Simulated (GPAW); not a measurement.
# The S K edge of Ag₃SI

Ag₃SI in the cubic space group Pm3̄m, a = 4.890 Å. The absorbing S atom has six Ag at 2.44 Å as nearest neighbours. The S K edge was computed with LDA in GPAW, from dipole transitions into the empty bands. One of the 10 atoms of the repeated cell carries a full core hole. Each line is drawn as a Gaussian of 0.9 eV full width that widens to 3.5 eV at 25 eV.

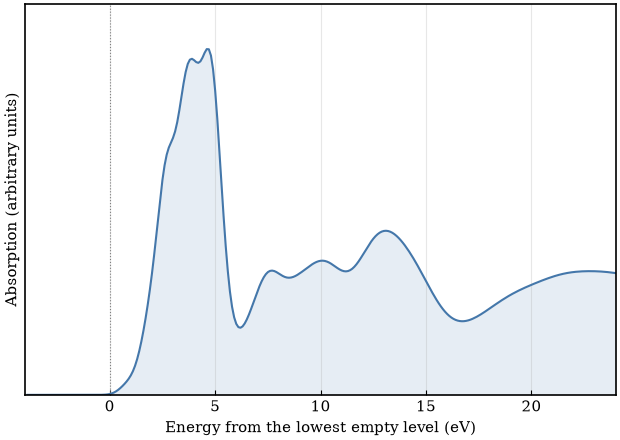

**Which states does this edge probe?** A K edge shows transitions from the 1s level into empty p states on the absorbing atom.

**At what energy does the curve first reach half of its greatest height?** At about 2.3 eV.

The cell is small for a core hole: its images are 6.9 Å away.

Measured cost of the runs behind these results (GPAW, LDA, Ag3SI, cutoff 430 eV), all on 4 MPI ranks of Arm Neoverse V2, shared host:

| run | atoms | k-mesh | spectrum's k-mesh | empty bands | core hole | wall time |
| --- | --- | --- | --- | --- | --- | --- |
| SCF | 5 | 5×5×5 | – | – | – | 6.6 s |
| core-level spectrum | 10 | 4×4×4 | 5×5×5 | 142 | FCH | 1.8 min |
